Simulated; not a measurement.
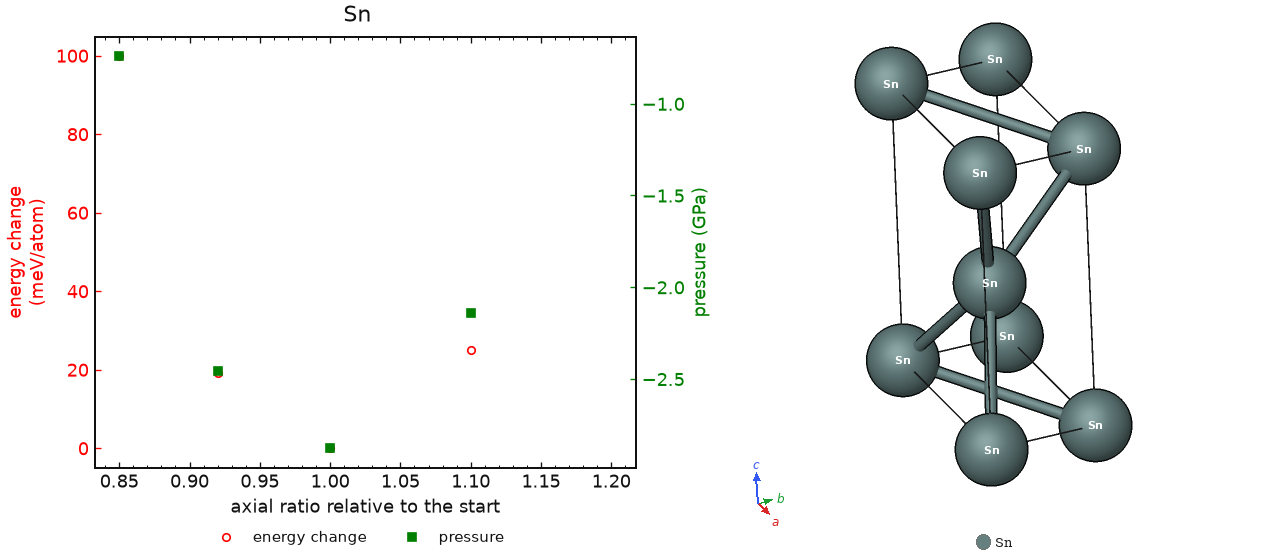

The plot gives the computed energy change and pressure against relative axial ratio for Sn, space group I4_1/amd (No. 141). The cell is drawn beside the plot.

Structure:
```yaml
crystal:
  lattice:
    - [-2.94014, 2.94014, 1.59930]
    - [2.94014, -2.94014, 1.59930]
    - [2.94014, 2.94014, -1.59930]
  atoms:
    - { symbol: Sn, position: [0.75000, 0.25000, 0.50000] }
    - { symbol: Sn, position: [0.00000, 0.00000, 0.00000] }
```

Computed with an electronic-structure code: deformation of a crystal at fixed volume, lengths along the axis scaled against those across it, fractional coordinates fixed, by plane-wave density functional theory with PAW datasets, free energies less that of the undisturbed cell, pressure positive in compression; scalar-relativistic. Level: LDA, no spin polarisation.

wave cutoff 420 eV; k mesh 18×18×18; occupations Gaussian; smearing width 0.15 eV; k shift (0, 0, 0) (mesh steps); start as given; path tetragonal; axis direction (0, 0, 1) (Cartesian unit vector).

The point at relative axial ratio 1.20 is left out of the plot. What does the calculation give there?

```tsv
axial ratio relative to the start	energy change (meV/atom)	pressure (GPa)
1.20	76.15	-0.636
```

Note: reference crystal is not relaxed; the atomic fractions, and in a volume scan the shape, are frozen while scaling, which makes layered, chain and framework solids too stiff.

Cost: 5 of the runs behind this (LDA single point; inputs of 2 atoms) took 26 to 28 s of wall time each (median 27 s), on one thread (processor not recorded). Launch command: `dft run input.yaml --threads 1 --pin off --max-ram 1228MiB --backend cpu --events-out ev --progress --plain --runs-dir out`. The program was a development build.
